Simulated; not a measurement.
## Two runs on B3N2

System: B3N2 (P1, 10 atoms in the cell).
Method of the first run: DFT PBE, scalar-relativistic, plane waves, PAW, spin-polarised.

The structure was made by a generator, so it may or may not be a known phase. Text and figures count atoms from 1; the logs count them from 0 in places.

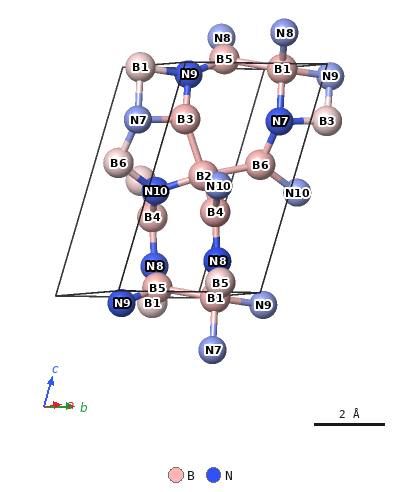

Figure 1. The structure (ball-and-stick view of the cell of the calculation, seen at an oblique angle; neighbours outside the cell are drawn fainter; atoms are numbered from 1 in the order of the input). An atom can appear more than once, as a periodic image.

### Input file, the first run
```yaml
crystal:
  lattice:
    - [3.6510874018, 0.0, 0.0]
    - [1.3508503993, 3.9254951585, 0.0]
    - [0.5129791373, 1.9002589728, 6.6212841979]
  atoms:
    - { symbol: B, position: [0.7054048778, 0.8207004645, 0.9827262648] }
    - { symbol: B, position: [0.6610479861, 0.5068577027, 0.5157344076] }
    - { symbol: B, position: [0.7124300063, 0.2386828627, 0.7595213072] }
    - { symbol: B, position: [0.0683913529, 0.4881813917, 0.3466590735] }
    - { symbol: B, position: [0.4046064228, 0.5237626148, 0.0311361558] }
    - { symbol: B, position: [0.6024245735, 0.9075053757, 0.5675569495] }
    - { symbol: "N", position: [0.793694581, 0.8717057032, 0.7525589582], spin: 1.0 }
    - { symbol: "N", position: [0.03975535, 0.6163194695, 0.1336723418], spin: 1.0 }
    - { symbol: "N", position: [0.5753933305, 0.2294011843, 0.9578952381], spin: 1.0 }
    - { symbol: "N", position: [0.4368515192, 0.2968832311, 0.4525393034], spin: 1.0 }
basis:
  ecutwfc: 420
kpoints:
  mp_grid: { grid: [6, 4, 4] }
hamiltonian:
  xc: pbe
scf:
  occupations: { method: gaussian, width: 0.1 }
  lower_state_search: "off"
output:
  forces: true
  stress: true
  eigenvalues: true
  populations: true
magnetization:
  spin_polarized: true
```

Command:
```bash
dft run input.yaml --threads 1 --pin off --max-ram 2560MiB --backend cpu --events-out ev --progress --plain --runs-dir out
```

Hardware: 1 thread of Intel Xeon (Granite Rapids), 16 GiB of memory available, shared host.

### Output, shortened to warnings, some set-up lines, iterations and results (the first run)
```
WARN: the starting moments were not kept: the SCF closed with an absolute magnetisation of 1.4e-5 μB, where they sum to 4 μB in size (4 sites). That is at most 0.1 of that sum. Measured as dr2_m measures the in/out step, that magnetisation stands 3.3e-11 eV from none, at or under the dr2_threshold of 1.0e-7 eV: it is no larger than a step whose dr2_m would equal this threshold. The system may …
Basis set: ecut = 420 eV, 1849 PW (Γ), exchange–correlation on 50×60×96 points (8 copies of the dense FFT grid, shifted against one another)
Symmetry: 1 space group operations
k-points: 52 of 96 (time reversal used)
Initial density: superposition of atomic densities (chi_scale 0.1, normalization cell, long waves kept (reshape's long-wave potential 0.31 eV rms))
[...]
SCF iter   1: F=—  HF=-2477.102215 eV  |F-HF|=—  |Δ(HF+E_count)|=         —  Δρ=8.55e-2 (↑4.85e-2 ↓8.55e-2)  dr2=1.53e1  dr2_m=1.31e0  M=0.813 μB ∫|m|=1.160 μB  β_m=0.30  …
SCF iter   2: F=—  HF=-2475.029487 eV  |F-HF|=—  |Δ(HF+E_count)|=    2.07e0  Δρ=5.78e-2 (↑3.70e-2 ↓5.78e-2)  dr2=7.48e0  dr2_m=7.01e-1  M=0.778 μB ∫|m|=1.025 μB  β_m=0.30  …
SCF iter   3: F=—  HF=-2473.028709 eV  |F-HF|=—  |Δ(HF+E_count)|=    2.00e0  Δρ=2.91e-2 (↑2.91e-2 ↓2.36e-2)  dr2=1.10e0  dr2_m=4.06e-1  M=0.719 μB ∫|m|=0.904 μB  β_m=0.30  …
SCF iter   4: F=—  HF=-2472.844381 eV  |F-HF|=—  |Δ(HF+E_count)|=   1.84e-1  Δρ=1.87e-2 (↑1.75e-2 ↓1.87e-2)  dr2=2.02e-1  dr2_m=2.54e-1  M=0.585 μB ∫|m|=0.751 μB  β_m=0.30  …
SCF iter   5: F=—  HF=-2472.907376 eV  |F-HF|=—  |Δ(HF+E_count)|=   6.30e-2  Δρ=1.51e-2 (↑1.33e-2 ↓1.51e-2)  dr2=9.35e-2  dr2_m=1.58e-1  M=0.503 μB ∫|m|=0.633 μB  β_m=0.30  …
[... 10 lines ...]
SCF iter  16: F=-2473.060489 eV  HF=-2473.060489 eV  |F-HF|=3.42e-9  |Δ(HF+E_count)|=   5.86e-9  Δρ=2.10e-6 (↑1.55e-6 ↓2.10e-6)  dr2=1.52e-8  dr2_m=1.31e-9  M=-0.000 μB …
SCF iter  17: F=-2473.060489 eV  HF=-2473.060489 eV  |F-HF|=3.26e-10  |Δ(HF+E_count)|=   2.79e-9  Δρ=1.03e-6 (↑1.03e-6 ↓9.57e-7)  dr2=3.09e-9  dr2_m=6.25e-10  M=-0.000 μB …
SCF iter  18: F=-2473.060489 eV  HF=-2473.060489 eV  |F-HF|=9.64e-11  |Δ(HF+E_count)|=   2.37e-9  Δρ=4.19e-7 (↑4.19e-7 ↓3.57e-7)  dr2=4.51e-10  dr2_m=8.98e-11  M=-0.000 μB …
SCF iter  19: F=-2473.060489 eV  HF=-2473.060489 eV  |F-HF|=3.50e-11  |Δ(HF+E_count)|=  2.83e-10  Δρ=2.25e-7 (↑1.65e-7 ↓2.25e-7)  dr2=8.81e-11  dr2_m=1.71e-11  M=-0.000 μB …
SCF 1 converged in 19 iterations: F = -2473.060489 eV  dr2 = 8.81e-11
SCF converged after 19 iterations
Magnetization: -0.0000 μB (19.0000 up, 19.0000 down)
Absolute magnetization: 0.0000 μB (∫|ρ↑−ρ↓|, with the PAW one-centre terms)
Spin contamination: 0.0000 ħ² per cell (⟨S²⟩ above its minimum at these occupations)
Per-site moments (μB) at R_I (Å): [(1.3728196664443523e-8, 0.6268472647838307), (-1.018195960288785e-6, 0.6329199760083558), (-1.8562401590572632e-7, 0.5848525231032254), (-8.869083011238305e-8, 0.5833789400275247), (6.503298511202668e-8, 0.5755632558818562), (-6.002013885760953e-7, …
Free energy (F): -2473.060489 eV
Harris-Foulkes:  -2473.060489 eV  (|F-HF|=3.50e-11)
Internal energy: -2473.045567 eV  (E = F + TS)
E sigma→0 (E₀):  -2473.053028 eV
Entropy (-TS):   -0.014922 eV (-1.492 meV/atom)
Fermi energy:    5.586712 eV
--- Per-component energies (eV) ---
  E_band       = -81.019155
  E_kinetic    = 815.860254
  E_local      = -1496.770885  (includes V_loc(G=0)·N_el)
  E_nonlocal   = 256.309948
  E_hartree    = 482.806802
  E_xc         = -427.950897
  E_vxc        = -527.110265  (∫ρ·V_xc dr)
  E_paw        = -982.809581  (= ΣΔE_a)
  E_vpaw       = -94.922127  (= ΣTr[D̂ρ^β])
  E_aug_tail   = 0.000389  (compensation charges beyond the density's cutoff)
  E_ewald      = -1120.491597
  E_smearing   = -0.014922  (= −TS)
  E_closure    = 0.000000  (closes the sum)
  Σ components = -2473.060489   (vs F -2473.060489, Δ=0.00e0)
--- Forces (eV/Å), atoms counted from 1 ---
  atom   1  B     -0.02721576     0.03351853    -0.00170170
  atom   2  B     -0.02004607    -0.01044200     0.04256471
  atom   3  B     -0.00959328    -0.01609426    -0.00322870
  atom   4  B      0.03626424     0.00363173    -0.01021116
  atom   5  B      0.01711555     0.02830394    -0.01049365
  atom   6  B      0.04956612     0.00893447     0.01039227
  atom   7  N     -0.01207503    -0.00551398    -0.01551470
  atom   8  N      0.00200052    -0.00032879    -0.00534449
  atom   9  N      0.00307783    -0.04705080    -0.00268742
  atom  10  N     -0.03909165     0.00503993    -0.00377157
  max |Σ_I F_I| component: 3.58e-6 eV/Å
--- Stress (GPa, compression-positive) ---
       -0.067767      -0.155059      -0.027937
       -0.155071       0.214083       0.074551
       -0.027916       0.074551      -0.131988
  P = ⅓ Tr σ = 0.0048 GPa (0.048 kbar)
--- Löwdin populations: 10 sites ---
  site symbol       q [e]    m [muB]
     0      B      2.7471    -0.0000
     1      B      3.1658    -0.0000
     2      B      2.6521    -0.0000
     3      B      2.6862     0.0000
[...]
```

The input of the second run differs as follows (lines with − go, lines with + come):
```diff
-    - [3.6510874018, 0.0, 0.0]
-    - [1.3508503993, 3.9254951585, 0.0]
-    - [0.5129791373, 1.9002589728, 6.6212841979]
+    - [3.649026141, 0.0, 0.0]
+    - [1.3438628404, 3.9292768918, 0.0]
+    - [0.509307052, 1.9057497951, 6.619047896]
-    - { symbol: B, position: [0.7054048778, 0.8207004645, 0.9827262648] }
-    - { symbol: B, position: [0.6610479861, 0.5068577027, 0.5157344076] }
-    - { symbol: B, position: [0.7124300063, 0.2386828627, 0.7595213072] }
-    - { symbol: B, position: [0.0683913529, 0.4881813917, 0.3466590735] }
-    - { symbol: B, position: [0.4046064228, 0.5237626148, 0.0311361558] }
-    - { symbol: B, position: [0.6024245735, 0.9075053757, 0.5675569495] }
-    - { symbol: "N", position: [0.793694581, 0.8717057032, 0.7525589582], spin: 1.0 }
-    - { symbol: "N", position: [0.03975535, 0.6163194695, 0.1336723418], spin: 1.0 }
-    - { symbol: "N", position: [0.5753933305, 0.2294011843, 0.9578952381], spin: 1.0 }
-    - { symbol: "N", position: [0.4368515192, 0.2968832311, 0.4525393034], spin: 1.0 }
+    - { symbol: B, position: [0.7048611967, 0.8208201224, 0.9828042173] }
+    - { symbol: B, position: [0.6612049343, 0.5069167578, 0.5159327354] }
+    - { symbol: B, position: [0.712373741, 0.238571576, 0.7596341462] }
+    - { symbol: B, position: [0.068563478, 0.4882674643, 0.3466290623] }
+    - { symbol: B, position: [0.4043054727, 0.5235776235, 0.0309168953] }
+    - { symbol: B, position: [0.6035359394, 0.9076557701, 0.5672820024] }
+    - { symbol: "N", position: [0.7937143146, 0.8718970773, 0.7526479994], spin: 1.0 }
+    - { symbol: "N", position: [0.0396364475, 0.6161802716, 0.133553368], spin: 1.0 }
+    - { symbol: "N", position: [0.5750402228, 0.2291439056, 0.9579628879], spin: 1.0 }
+    - { symbol: "N", position: [0.4367642532, 0.2969694317, 0.4526366856], spin: 1.0 }
```

Predict how the results change.

With the same functional and potentials, the second run lies 0.05 meV per atom lower. The number of SCF iterations is the same.

### Output, shortened to warnings, some set-up lines, iterations and results (the second run)
```
WARN: the starting moments were not kept: the SCF closed with an absolute magnetisation of 1.3e-5 μB, where they sum to 4 μB in size (4 sites). That is at most 0.1 of that sum. Measured as dr2_m measures the in/out step, that magnetisation stands 2.8e-11 eV from none, at or under the dr2_threshold of 1.0e-7 eV: it is no larger than a step whose dr2_m would equal this threshold. The system may …
Basis set: ecut = 420 eV, 1849 PW (Γ), exchange–correlation on 50×60×96 points (8 copies of the dense FFT grid, shifted against one another)
Symmetry: 1 space group operations
k-points: 52 of 96 (time reversal used)
Initial density: superposition of atomic densities (chi_scale 0.1, normalization cell, long waves kept (reshape's long-wave potential 0.31 eV rms))
[...]
SCF iter   1: F=—  HF=-2477.100620 eV  |F-HF|=—  |Δ(HF+E_count)|=         —  Δρ=8.55e-2 (↑4.85e-2 ↓8.55e-2)  dr2=1.53e1  dr2_m=1.31e0  M=0.812 μB ∫|m|=1.159 μB  β_m=0.30  …
SCF iter   2: F=—  HF=-2475.029856 eV  |F-HF|=—  |Δ(HF+E_count)|=    2.07e0  Δρ=5.78e-2 (↑3.70e-2 ↓5.78e-2)  dr2=7.48e0  dr2_m=7.01e-1  M=0.778 μB ∫|m|=1.025 μB  β_m=0.30  …
SCF iter   3: F=—  HF=-2473.028287 eV  |F-HF|=—  |Δ(HF+E_count)|=    2.00e0  Δρ=2.91e-2 (↑2.91e-2 ↓2.36e-2)  dr2=1.10e0  dr2_m=4.06e-1  M=0.718 μB ∫|m|=0.903 μB  β_m=0.30  …
SCF iter   4: F=—  HF=-2472.844469 eV  |F-HF|=—  |Δ(HF+E_count)|=   1.84e-1  Δρ=1.87e-2 (↑1.75e-2 ↓1.87e-2)  dr2=2.02e-1  dr2_m=2.54e-1  M=0.583 μB ∫|m|=0.750 μB  β_m=0.30  …
SCF iter   5: F=—  HF=-2472.907616 eV  |F-HF|=—  |Δ(HF+E_count)|=   6.31e-2  Δρ=1.51e-2 (↑1.33e-2 ↓1.51e-2)  dr2=9.35e-2  dr2_m=1.58e-1  M=0.501 μB ∫|m|=0.631 μB  β_m=0.30  …
[... 10 lines ...]
SCF iter  16: F=-2473.060965 eV  HF=-2473.060965 eV  |F-HF|=3.82e-9  |Δ(HF+E_count)|=   5.26e-9  Δρ=2.41e-6 (↑1.88e-6 ↓2.41e-6)  dr2=1.94e-8  dr2_m=1.97e-9  M=-0.000 μB …
SCF iter  17: F=-2473.060965 eV  HF=-2473.060965 eV  |F-HF|=1.55e-10  |Δ(HF+E_count)|=   4.64e-9  Δρ=1.22e-6 (↑1.22e-6 ↓1.15e-6)  dr2=3.67e-9  dr2_m=9.21e-10  M=-0.000 μB …
SCF iter  18: F=-2473.060965 eV  HF=-2473.060965 eV  |F-HF|=7.19e-11  |Δ(HF+E_count)|=   3.50e-9  Δρ=4.67e-7 (↑4.67e-7 ↓3.80e-7)  dr2=4.56e-10  dr2_m=1.04e-10  M=-0.000 μB …
SCF iter  19: F=-2473.060965 eV  HF=-2473.060965 eV  |F-HF|=4.05e-11  |Δ(HF+E_count)|=  3.27e-10  Δρ=2.33e-7 (↑1.74e-7 ↓2.33e-7)  dr2=9.55e-11  dr2_m=1.70e-11  M=-0.000 μB …
SCF 1 converged in 19 iterations: F = -2473.060965 eV  dr2 = 9.55e-11
SCF converged after 19 iterations
Magnetization: -0.0000 μB (19.0000 up, 19.0000 down)
Absolute magnetization: 0.0000 μB (∫|ρ↑−ρ↓|, with the PAW one-centre terms)
Spin contamination: 0.0000 ħ² per cell (⟨S²⟩ above its minimum at these occupations)
Per-site moments (μB) at R_I (Å): [(3.9824931254076786e-8, 0.6269468190308574), (-8.737885952497733e-7, 0.6329082297432542), (-1.34132875987158e-7, 0.5848096374557011), (-5.3679253793448265e-8, 0.5833935137678086), (1.0632681294333313e-7, 0.5758502702254056), (-5.403088293534074e-7, …
Free energy (F): -2473.060965 eV
Harris-Foulkes:  -2473.060965 eV  (|F-HF|=4.05e-11)
Internal energy: -2473.046250 eV  (E = F + TS)
E sigma→0 (E₀):  -2473.053607 eV
Entropy (-TS):   -0.014715 eV (-1.471 meV/atom)
Fermi energy:    5.587671 eV
--- Per-component energies (eV) ---
  E_band       = -81.047931
  E_kinetic    = 815.845490
  E_local      = -1496.985377  (includes V_loc(G=0)·N_el)
  E_nonlocal   = 256.300325
  E_hartree    = 482.907781
  E_xc         = -427.946401
  E_vxc        = -527.104515  (∫ρ·V_xc dr)
  E_paw        = -982.807551  (= ΣΔE_a)
  E_vpaw       = -94.919733  (= ΣTr[D̂ρ^β])
  E_aug_tail   = 0.000389  (compensation charges beyond the density's cutoff)
  E_ewald      = -1120.360907
  E_smearing   = -0.014715  (= −TS)
  E_closure    = -0.000000  (closes the sum)
  Σ components = -2473.060965   (vs F -2473.060965, Δ=0.00e0)
--- Forces (eV/Å), atoms counted from 1 ---
  atom   1  B     -0.00798473     0.01670837    -0.00647101
  atom   2  B     -0.00517038     0.00278014     0.02841834
  atom   3  B     -0.00417939    -0.00679270    -0.00571576
  atom   4  B      0.03219713    -0.00146244    -0.00713308
  atom   5  B      0.01037422     0.01733705    -0.00918357
  atom   6  B      0.00686919     0.00795969     0.02299014
  atom   7  N     -0.00085894    -0.00396975    -0.01914939
  atom   8  N     -0.00294521     0.00019286     0.00401248
  atom   9  N     -0.00468654    -0.03190181     0.00881828
  atom  10  N     -0.02361249    -0.00085282    -0.01658275
  max |Σ_I F_I| component: 3.68e-6 eV/Å
--- Stress (GPa, compression-positive) ---
       -0.053742      -0.079942      -0.029703
       -0.079955       0.058380       0.026312
       -0.029682       0.026313      -0.063719
  P = ⅓ Tr σ = -0.0197 GPa (-0.197 kbar)
--- Löwdin populations: 10 sites ---
  site symbol       q [e]    m [muB]
     0      B      2.7472     0.0000
     1      B      3.1658    -0.0000
     2      B      2.6521    -0.0000
     3      B      2.6863     0.0000
[...]
```

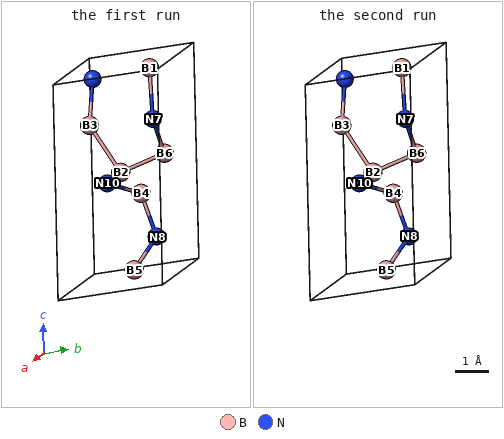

Figure 2. The two input geometries at one scale (ball-and-stick view of the cell of the calculation, seen slightly off an axis). The atom that moves furthest relative to the cell is a B atom (0.005 Å). By element the largest moves are B 0.005 Å, N 0.002 Å. (The mean shift of all atoms is removed.) The drawn cell changes at constant volume: a 3.651 → 3.649 Å (−0.1 %), b 4.151 → 4.153 Å (0.0 %), c 6.908 → 6.907 Å (0.0 %), γ 71.0° → 71.1°.

### The two runs side by side

| quantity | the first run | the second run |
| --- | --- | --- |
| outcome | converged | converged |
| free energy per atom (eV) | −247.3060 | −247.3061 |
| energy per atom, smearing taken to zero (eV) | −247.3053 | −247.3054 |
| gap on the mesh (eV) | 0.00 | 0.00 |
| net moment of the cell (μB) | 0.00 | 0.00 |
| absolute moment of the cell (μB) | 0.00 | 0.00 |
| pressure (GPa) | 0.00 | −0.02 |
| largest force (eV/Å) | 0.051 | 0.033 |
| SCF iterations | 19 | 19 |
| irreducible k-points | 52 | 52 |
| plane waves at Γ | 1849 | 1849 |
| wall time (shared host) | 28 s | 28 s |

For both runs: Warnings: some starting moments were not kept.
